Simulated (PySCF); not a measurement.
**2-Chloroethanol: NMR shifts, electronic excitations and K edges in gas and solvents**

Aim: compute the NMR shifts, electronic excitations and K edges of 2-Chloroethanol (`OCCCl`), and see what a dielectric continuum does where one was used.

The runs use PySCF 2.14.0, with density-fitted response routines of our own; the level of theory stands in each step. All values are computed, except where a source is named. Atoms are numbered from 0 throughout.

**What was measured.**

NIST CCCBDB Release 22 (SRD 101), experimental dipoles reports, for the gas: dipole moment 1.78 D.

NIST CCCBDB Release 22 (SRD 101), experimental polarizabilities reports, for the gas: polarisability 6.88 Å³.

The runs below are set against these values where they give the same quantity.

### Step 1. The starting structure

9 atoms, charge 0, multiplicity 1; geometry from: GFN2-xTB.

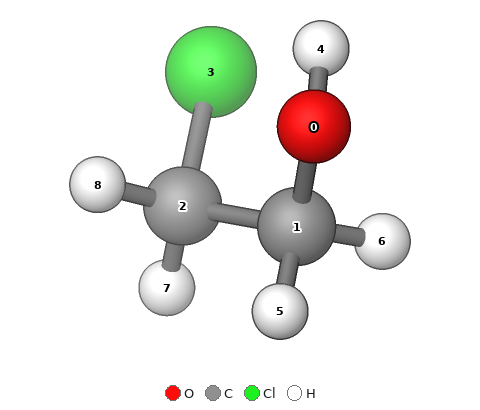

As it starts; oxygen red, carbon grey, chlorine green, hydrogen white, atoms numbered.

### Step 2. Relaxing the molecule at PBE0-D3(BJ)/def2-SVP

The job: settings as JSON, then the geometry in Å.

```
{"job": {"xc": "PBE0", "basis": "def2-SVP", "d3": "d3bj", "grid": 1, "kind": "geom"}, "charge": 0, "multiplicity": 1}
O     -1.581731    -0.011998     0.213218
C     -0.317596    -0.609021     0.258172
C      0.738574     0.203637    -0.483157
Cl     0.988645     1.768762     0.348899
H     -1.504135     0.884794     0.565158
H     -0.423735    -1.581714    -0.230068
H      0.005429    -0.768821     1.297122
H      1.696858    -0.312402    -0.497850
H      0.411252     0.432756    -1.496673
```

The run is started by

```bash
$ OMP_NUM_THREADS=1 python probes_run.py task.json out
```

The driver reads the jobs from task.json and runs them one after another.

Standard output:

```text
step   0  E = -614.05573146  max force = 0.013533
step   1  E = -614.05485908  max force = 0.009709
step   2  E = -614.05608021  max force = 0.004966
step   3  E = -614.05630631  max force = 0.001779
step   4  E = -614.05636411  max force = 0.001278
step   5  E = -614.05639524  max force = 0.000845
step   6  E = -614.05640929  max force = 0.000827
step   7  E = -614.05641364  max force = 0.000377
optimisation converged
```

It took 41 s on 1 thread, shared host.

Relaxation path: (the energy doesn't fall at every step)

```
step  energy from step 0 (eV)  largest force component (eV/Å)
   0                   0.0000                          0.6959
   1                   0.0237                          0.4993
   2                  -0.0095                          0.2554
   3                  -0.0156                          0.0915
   4                  -0.0172                          0.0657
   5                  -0.0181                          0.0435
   6                  -0.0184                          0.0425
   7                  -0.0186                          0.0194
```

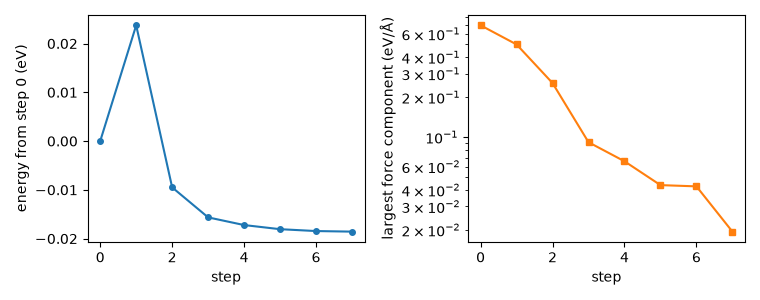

Energy and force, step by step.

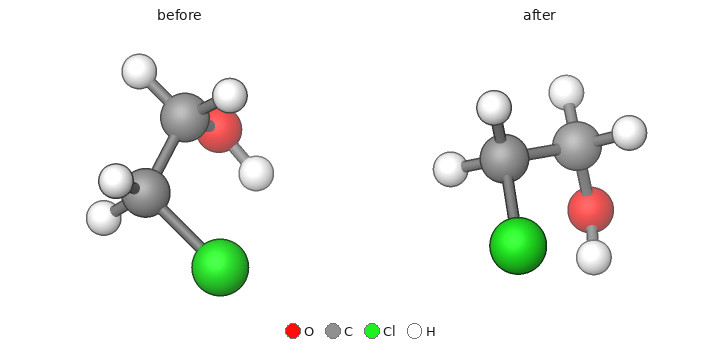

Before and after, at one scale.

Distances of close pairs at the start and the end, largest changes first:

```
  bond  before (Å)  after (Å)  change (Å)
 C1–C2       1.525      1.514      -0.011
 C2–H7       1.088      1.099      +0.010
 C1–H5       1.094      1.103      +0.010
 C1–H6       1.100      1.109      +0.009
 C2–H8       1.089      1.099      +0.009
 O0–C1       1.399      1.392      -0.006
C2–Cl3       1.790      1.795      +0.005
 O0–H4       0.966      0.966      -0.000
```

The end geometry stands in the next job.

```
                         at the end point                 value
  point group (found at 0.08 Å tolerance)                    C1
rotational constants (GHz, main isotopes)  12.723, 3.590, 3.033
                        dipole moment (D)                  1.49
```

### Step 3. Nuclear shieldings: PBE0/pcSseg-1 in acetone

The job: settings as JSON, then the geometry in Å.

```
{"job": {"kind": "nmr", "xc": "PBE0", "basis": "pcSseg-1", "solvent": "acetone", "pop": true}, "charge": 0, "multiplicity": 1}
O     -1.196342     1.039329    -0.057794
C     -0.643526    -0.157577     0.389875
C      0.581101    -0.564014    -0.401197
Cl     1.853428     0.693150    -0.246609
H     -0.487418     1.695884    -0.038671
H     -1.407346    -0.943605     0.264755
H     -0.380650    -0.126709     1.466863
H      1.007927    -1.510399    -0.041498
H      0.349451    -0.647883    -1.471826
```

With the program's defaults for keys left out, this is: GIAO PBE0/pcSseg-1 NMR shielding, non-relativistic, IEF-PCM acetone.

Standard output:

```text
coarse grid: 7984 points
cycle   1  E = -614.1905012494  dE =  3.373e-01  |g| = 5.751e-01  |ddm| = 2.456e+00
cycle   2  E = -614.1446376169  dE =  4.586e-02  |g| = 7.789e-01  |ddm| = 9.046e-01
cycle   3  E = -614.2495727625  dE = -1.049e-01  |g| = 4.988e-02  |ddm| = 5.549e-01
cycle   4  E = -614.2500562581  dE = -4.835e-04  |g| = 1.513e-02  |ddm| = 5.004e-02
cycle   5  E = -614.2501016126  dE = -4.535e-05  |g| = 4.139e-03  |ddm| = 1.488e-02
cycle   6  E = -614.2501051844  dE = -3.572e-06  |g| = 1.365e-03  |ddm| = 4.054e-03
final grid: 72232 points
cycle   7  E = -614.2828824306  dE = -1.914e-05  |g| = 8.484e-03  |ddm| = 1.491e-02
cycle   8  E = -614.2828712759  dE =  1.115e-05  |g| = 1.123e-02  |ddm| = 1.223e-02
cycle   9  E = -614.2828971210  dE = -2.585e-05  |g| = 8.421e-04  |ddm| = 7.106e-03
cycle  10  E = -614.2828972295  dE = -1.084e-07  |g| = 1.861e-04  |ddm| = 7.210e-04
cycle  11  E = -614.2828972362  dE = -6.735e-09  |g| = 4.410e-05  |ddm| = 1.599e-04
cycle  12  E = -614.2828972366  dE = -3.749e-10  |g| = 1.307e-05  |ddm| = 4.836e-05
converged SCF energy = -614.2828972366

GIAO shielding tensors (ppm)
atom      isotropic    diamagn.    paramagn.     s11        s22        s33       span
  0 O      313.031     389.977     -76.946    285.575    319.228    334.289     48.714
  1 C      120.266     242.963    -122.697    102.505    112.742    145.550     43.046
  2 C      127.702     247.982    -120.280     96.890    131.934    154.281     57.392
  3 Cl     917.035    1147.202    -230.167    741.376    908.368   1101.360    359.985
  4 H       29.461      31.359      -1.899     18.520     29.514     40.347     21.827
  5 H       27.400      27.959      -0.559     22.997     26.553     32.649      9.652
  6 H       27.545      28.551      -1.006     22.701     26.784     33.150     10.449
  7 H       27.417      28.463      -1.046     21.630     26.512     34.109     12.479
  8 H       27.406      28.627      -1.220     21.819     26.013     34.387     12.568
```

It took 16 s on 1 thread, shared host.

The references, computed at this level on geometries of the same kind, shield at (ppm): ¹H TMS 31.24, ¹³C TMS 185.4, ¹⁷O H2O 342.8. Their shielding less the atom's gives the shift. The references are single molecules in the same continuum, so shifts against H2O, NH3, PH3, H3PO4 or CFCl3 are not on the usual liquid scales and can be off by tens of ppm. Atoms listed in one row are averaged.

```
 atoms                          environment  σ (ppm)  δ (ppm)
    C1                  sp3 CH2 bonded to O    120.3     65.2
    C2                 sp3 CH2 bonded to Cl    127.7     57.7
H7, H8  hydrogen on an sp3 CH2 bonded to Cl    27.41     3.83
H5, H6   hydrogen on an sp3 CH2 bonded to O    27.47     3.77
    H4        hydrogen on an alcohol oxygen    29.46     1.78
    O0                       alcohol oxygen    313.0     29.7
   Cl3                 chlorine bonded to C      917        –
```

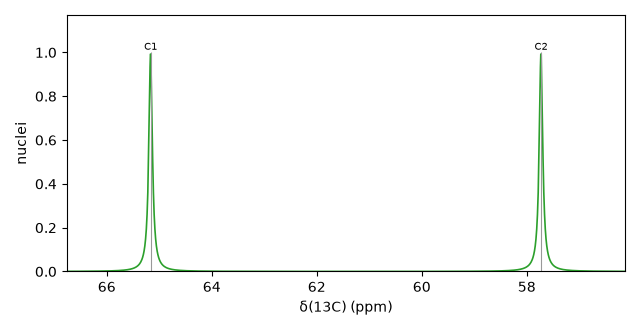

¹³C lines at the computed shifts, without couplings. Lines are broadened to a width of 0.08 ppm (Lorentzian).

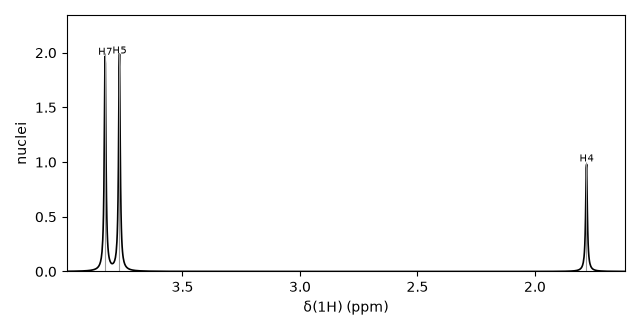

¹H lines at the computed shifts, without couplings. Lines are broadened to a width of 0.01 ppm (Lorentzian).

The run also stored atomic charges by several schemes (e):

```
atoms  Mulliken    IAO  Hirshfeld  ESP fit
   O0     -0.48  -0.57      -0.25    -0.66
   C1      0.05  -0.05       0.00     0.27
   C2     -0.23  -0.25      -0.03    -0.27
  Cl3     -0.22  -0.14      -0.09    -0.19
```

Hirshfeld charges:

```
atom  value (e)
  O0      -0.25
  C1       0.00
  C2      -0.03
 Cl3      -0.09
  H4       0.15
  H5       0.06
  H6       0.04
  H7       0.07
  H8       0.06
```

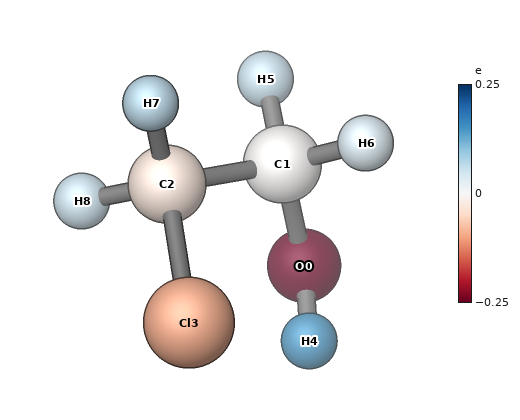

Hirshfeld charges, as colours on the atoms.

Mayer bond orders: O0–C1 0.96, C1–C2 1.02, C2–Cl3 0.93.

### Step 4. Shielding tensors: PBE0/pcSseg-1 in methanol

The job, as its differences from that of step 3:

```diff
@@ -1,2 +1,2 @@
-{"job": {"kind": "nmr", "xc": "PBE0", "basis": "pcSseg-1", "solvent": "acetone", "pop": true}, "charge": 0, "multiplicity": 1}
+{"job": {"kind": "nmr", "xc": "PBE0", "basis": "pcSseg-1", "solvent": "methanol", "pop": false}, "charge": 0, "multiplicity": 1}
 O     -1.196342     1.039329    -0.057794
```

With the program's defaults for keys left out, this is: GIAO PBE0/pcSseg-1 NMR shielding, non-relativistic, IEF-PCM methanol.

Standard output:

```text
coarse grid: 7984 points
cycle   1  E = -614.1908746752  dE =  3.369e-01  |g| = 5.747e-01  |ddm| = 2.456e+00
cycle   2  E = -614.1453163927  dE =  4.556e-02  |g| = 7.775e-01  |ddm| = 9.006e-01
cycle   3  E = -614.2498180082  dE = -1.045e-01  |g| = 4.975e-02  |ddm| = 5.521e-01
cycle   4  E = -614.2502987838  dE = -4.808e-04  |g| = 1.507e-02  |ddm| = 4.984e-02
cycle   5  E = -614.2503436965  dE = -4.491e-05  |g| = 4.112e-03  |ddm| = 1.482e-02
cycle   6  E = -614.2503472219  dE = -3.525e-06  |g| = 1.355e-03  |ddm| = 4.017e-03
final grid: 72232 points
cycle   7  E = -614.2831229422  dE = -1.917e-05  |g| = 8.479e-03  |ddm| = 1.491e-02
cycle   8  E = -614.2831118669  dE =  1.108e-05  |g| = 1.122e-02  |ddm| = 1.221e-02
cycle   9  E = -614.2831376053  dE = -2.574e-05  |g| = 8.417e-04  |ddm| = 7.081e-03
cycle  10  E = -614.2831377135  dE = -1.082e-07  |g| = 1.858e-04  |ddm| = 7.191e-04
cycle  11  E = -614.2831377202  dE = -6.722e-09  |g| = 4.402e-05  |ddm| = 1.596e-04
cycle  12  E = -614.2831377206  dE = -3.715e-10  |g| = 1.305e-05  |ddm| = 4.821e-05
converged SCF energy = -614.2831377206

GIAO shielding tensors (ppm)
atom      isotropic    diamagn.    paramagn.     s11        s22        s33       span
  0 O      313.228     390.028     -76.799    285.856    319.377    334.451     48.595
  1 C      120.262     242.973    -122.711    102.480    112.740    145.567     43.087
  2 C      127.666     247.978    -120.312     96.814    131.879    154.306     57.491
  3 Cl     917.497    1147.210    -229.713    742.051    908.923   1101.517    359.466
  4 H       29.447      31.356      -1.909     18.503     29.489     40.349     21.845
  5 H       27.393      27.953      -0.560     22.988     26.546     32.645      9.657
  6 H       27.541      28.549      -1.007     22.695     26.782     33.147     10.452
  7 H       27.404      28.448      -1.044     21.616     26.497     34.100     12.483
  8 H       27.401      28.621      -1.220     21.811     26.009     34.383     12.572
```

Run time: 13 s. Hardware: 1 thread, shared host.

In short: σ C1 120.3, C2 127.7, O0 313.2, Cl3 917, H7 27.40, H5 27.47 ppm (means over like atoms).

### Step 5. Excited states and response: CAM-B3LYP/def2-SVPD

The job, as its differences from that of step 4:

```diff
@@ -1,2 +1,2 @@
-{"job": {"kind": "nmr", "xc": "PBE0", "basis": "pcSseg-1", "solvent": "methanol", "pop": false}, "charge": 0, "multiplicity": 1}
+{"job": {"kind": "uv", "xc": "CAM-B3LYP", "basis": "def2-SVPD", "dynamic": true, "nstates": 6, "ntriplets": 0}, "charge": 0, "multiplicity": 1}
 O     -1.196342     1.039329    -0.057794
```

With the program's defaults for keys left out, this is: TDDFT CAM-B3LYP/def2-SVPD, vertical, gas phase, core orbitals frozen in the response.

Standard output:

```text
coarse grid: 7984 points
cycle   1  E = -614.1880570034  dE =  3.778e-01  |g| = 5.990e-01  |ddm| = 3.366e+00
cycle   2  E = -614.1527499928  dE =  3.531e-02  |g| = 7.681e-01  |ddm| = 1.247e+00
cycle   3  E = -614.2617962934  dE = -1.090e-01  |g| = 4.146e-02  |ddm| = 6.400e-01
cycle   4  E = -614.2621422829  dE = -3.460e-04  |g| = 1.509e-02  |ddm| = 7.354e-02
cycle   5  E = -614.2621939032  dE = -5.162e-05  |g| = 5.847e-03  |ddm| = 2.611e-02
cycle   6  E = -614.2622024436  dE = -8.540e-06  |g| = 1.084e-03  |ddm| = 9.404e-03
final grid: 72232 points
cycle   7  E = -614.3421231820  dE = -1.902e-05  |g| = 1.847e-03  |ddm| = 3.039e-02
cycle   8  E = -614.3421233984  dE = -2.164e-07  |g| = 1.676e-03  |ddm| = 4.525e-03
cycle   9  E = -614.3421240100  dE = -6.116e-07  |g| = 2.445e-04  |ddm| = 1.836e-03
cycle  10  E = -614.3421240204  dE = -1.048e-08  |g| = 1.371e-04  |ddm| = 4.120e-04
cycle  11  E = -614.3421240244  dE = -3.976e-09  |g| = 1.926e-05  |ddm| = 1.498e-04
cycle  12  E = -614.3421240245  dE = -1.064e-10  |g| = 7.271e-06  |ddm| = 3.095e-05
converged SCF energy = -614.3421240245

Static polarisability (au): isotropic 45.419, principal 40.097 43.763 52.396

Singlet excitations
state   eV       nm        f      main configurations
  1   7.4038    167.5   0.00166   H->L 0.32, H-1->L 0.32, H-2->L 0.09
  2   7.5102    165.1   0.00520   H-1->L 0.38, H-2->L 0.18, H->L 0.14
  3   7.6672    161.7   0.00431   H->L+1 0.63, H->L+2 0.17
  4   8.1378    152.4   0.01132   H->L 0.40, H-2->L 0.38
  5   8.3446    148.6   0.02079   H-1->L+1 0.75
  6   8.4971    145.9   0.01694   H->L+2 0.35, H-2->L+1 0.15, H->L+1 0.12
```

Wall time 23 s (1 thread, shared host).

Frontier orbitals and where they lie:

```
orbital      eV                       atoms
 HOMO−3  -11.40  O0 44 %, C1 16 %, Cl3 12 %
 HOMO−2  -10.51   Cl3 65 %, O0 12 %, C1 9 %
 HOMO−1  -10.26           Cl3 76 %, C2 13 %
   HOMO   -9.75  O0 53 %, C1 13 %, Cl3 12 %
   LUMO    1.17  Cl3 46 %, C2 19 %, H7 11 %
 LUMO+1    1.30  Cl3 32 %, C1 15 %, C2 15 %
 LUMO+2    2.02  Cl3 36 %, O0 23 %, H4 10 %
```

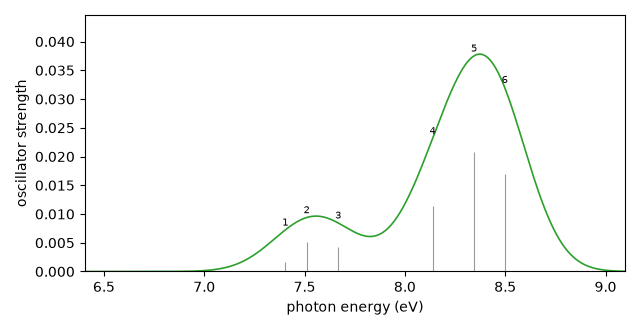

Absorption spectrum from the 6 singlet states computed; above the last one it falls off for lack of states. Lines are broadened to a width of 0.40 eV (Gaussian).

Further results of this job:

```
           property  computed  measured
  dipole moment (D)      1.74      1.78
polarisability (Å³)      6.73      6.88
 HOMO–LUMO gap (eV)     10.92         –
      −ε(HOMO) (eV)      9.75         –
C6 with itself (au)       927         –
```

Measured: gas; NIST CCCBDB Release 22 (SRD 101), experimental dipoles; gas; NIST CCCBDB Release 22 (SRD 101), experimental polarizabilities.

### Step 6. Excited states and response: CAM-B3LYP/def2-SVPD in acetone

The job, as its differences from that of step 5:

```diff
@@ -1,2 +1,2 @@
-{"job": {"kind": "uv", "xc": "CAM-B3LYP", "basis": "def2-SVPD", "dynamic": true, "nstates": 6, "ntriplets": 0}, "charge": 0, "multiplicity": 1}
+{"job": {"kind": "uv", "xc": "CAM-B3LYP", "basis": "def2-SVPD", "solvent": "acetone", "nstates": 6, "ntriplets": 0}, "charge": 0, "multiplicity": 1}
 O     -1.196342     1.039329    -0.057794
```

Level: TDDFT CAM-B3LYP/def2-SVPD, vertical, IEF-PCM acetone (non-equilibrium linear response), core orbitals frozen in the response.

Standard output:

```text
coarse grid: 7984 points
cycle   1  E = -614.2023497991  dE =  3.639e-01  |g| = 5.806e-01  |ddm| = 3.365e+00
cycle   2  E = -614.1760036211  dE =  2.635e-02  |g| = 7.204e-01  |ddm| = 1.141e+00
cycle   3  E = -614.2701633316  dE = -9.416e-02  |g| = 4.034e-02  |ddm| = 5.747e-01
cycle   4  E = -614.2704853028  dE = -3.220e-04  |g| = 1.464e-02  |ddm| = 6.848e-02
cycle   5  E = -614.2705338330  dE = -4.853e-05  |g| = 5.483e-03  |ddm| = 2.365e-02
cycle   6  E = -614.2705414891  dE = -7.656e-06  |g| = 8.288e-04  |ddm| = 8.808e-03
final grid: 72232 points
cycle   7  E = -614.3504045680  dE = -1.909e-05  |g| = 2.037e-03  |ddm| = 2.994e-02
cycle   8  E = -614.3504048297  dE = -2.617e-07  |g| = 1.875e-03  |ddm| = 5.110e-03
cycle   9  E = -614.3504056213  dE = -7.917e-07  |g| = 2.270e-04  |ddm| = 2.078e-03
cycle  10  E = -614.3504056303  dE = -9.019e-09  |g| = 1.465e-04  |ddm| = 3.932e-04
cycle  11  E = -614.3504056348  dE = -4.483e-09  |g| = 1.916e-05  |ddm| = 1.528e-04
cycle  12  E = -614.3504056349  dE = -1.176e-10  |g| = 7.858e-06  |ddm| = 3.654e-05
converged SCF energy = -614.3504056349

Static polarisability (au): isotropic 59.025, principal 53.604 56.195 67.276

Singlet excitations
state   eV       nm        f      main configurations
  1   7.4773    165.8   0.00259   H->L 0.39, H-1->L 0.24, H-2->L 0.09
  2   7.5666    163.9   0.00674   H-1->L 0.42, H->L 0.20, H-1->L+1 0.11
  3   7.7194    160.6   0.00709   H->L+1 0.58, H->L+2 0.13, H->L 0.12
  4   8.3042    149.3   0.02884   H-2->L 0.45, H->L+1 0.25, H->L 0.12
  5   8.3751    148.0   0.02757   H-1->L+1 0.59, H-1->L 0.21, H-1->L+4 0.09
  6   8.5652    144.8   0.05952   H-2->L+1 0.56, H->L+2 0.10, H-2->L 0.08
```

It took 22 s on 1 thread, shared host.

This run: HOMO -9.67 eV, LUMO 1.32 eV; lowest singlet 7.48 eV.

### Step 7. Ultraviolet spectrum: CAM-B3LYP/def2-SVPD in methanol

The job, as its differences from that of step 6:

```diff
@@ -1,2 +1,2 @@
-{"job": {"kind": "uv", "xc": "CAM-B3LYP", "basis": "def2-SVPD", "solvent": "acetone", "nstates": 6, "ntriplets": 0}, "charge": 0, "multiplicity": 1}
+{"job": {"kind": "uv", "xc": "CAM-B3LYP", "basis": "def2-SVPD", "solvent": "methanol", "nstates": 6, "ntriplets": 0}, "charge": 0, "multiplicity": 1}
 O     -1.196342     1.039329    -0.057794
```

Level: TDDFT CAM-B3LYP/def2-SVPD, vertical, IEF-PCM methanol (non-equilibrium linear response), core orbitals frozen in the response.

Standard output:

```text
coarse grid: 7984 points
cycle   1  E = -614.2027459979  dE =  3.635e-01  |g| = 5.801e-01  |ddm| = 3.365e+00
cycle   2  E = -614.1765963075  dE =  2.615e-02  |g| = 7.192e-01  |ddm| = 1.139e+00
cycle   3  E = -614.2704215863  dE = -9.383e-02  |g| = 4.033e-02  |ddm| = 5.734e-01
cycle   4  E = -614.2707433678  dE = -3.218e-04  |g| = 1.464e-02  |ddm| = 6.839e-02
cycle   5  E = -614.2707919120  dE = -4.854e-05  |g| = 5.474e-03  |ddm| = 2.360e-02
cycle   6  E = -614.2707995489  dE = -7.637e-06  |g| = 8.239e-04  |ddm| = 8.799e-03
final grid: 72232 points
cycle   7  E = -614.3506608126  dE = -1.909e-05  |g| = 2.042e-03  |ddm| = 2.993e-02
cycle   8  E = -614.3506610763  dE = -2.638e-07  |g| = 1.879e-03  |ddm| = 5.124e-03
cycle   9  E = -614.3506618719  dE = -7.956e-07  |g| = 2.268e-04  |ddm| = 2.083e-03
cycle  10  E = -614.3506618810  dE = -9.016e-09  |g| = 1.468e-04  |ddm| = 3.934e-04
cycle  11  E = -614.3506618855  dE = -4.510e-09  |g| = 1.918e-05  |ddm| = 1.534e-04
cycle  12  E = -614.3506618856  dE = -1.153e-10  |g| = 7.886e-06  |ddm| = 3.690e-05
converged SCF energy = -614.3506618856

Static polarisability (au): isotropic 59.544, principal 54.188 56.657 67.787

Singlet excitations
state   eV       nm        f      main configurations
  1   7.4800    165.8   0.00259   H->L 0.39, H-1->L 0.24, H-2->L 0.09
  2   7.5687    163.8   0.00671   H-1->L 0.42, H->L 0.20, H-1->L+1 0.11
  3   7.7219    160.6   0.00716   H->L+1 0.58, H->L+2 0.13, H->L 0.12
  4   8.3094    149.2   0.02882   H-2->L 0.45, H->L+1 0.25, H->L 0.11
  5   8.3786    148.0   0.02707   H-1->L+1 0.58, H-1->L 0.21, H-1->L+4 0.09
  6   8.5684    144.7   0.05847   H-2->L+1 0.56, H->L+2 0.10, H-2->L 0.08
```

Wall time 22 s (1 thread, shared host).

Key values: HOMO -9.67 eV, LUMO 1.32 eV; lowest singlet 7.48 eV.

(Part 1 of 2 ends here.)
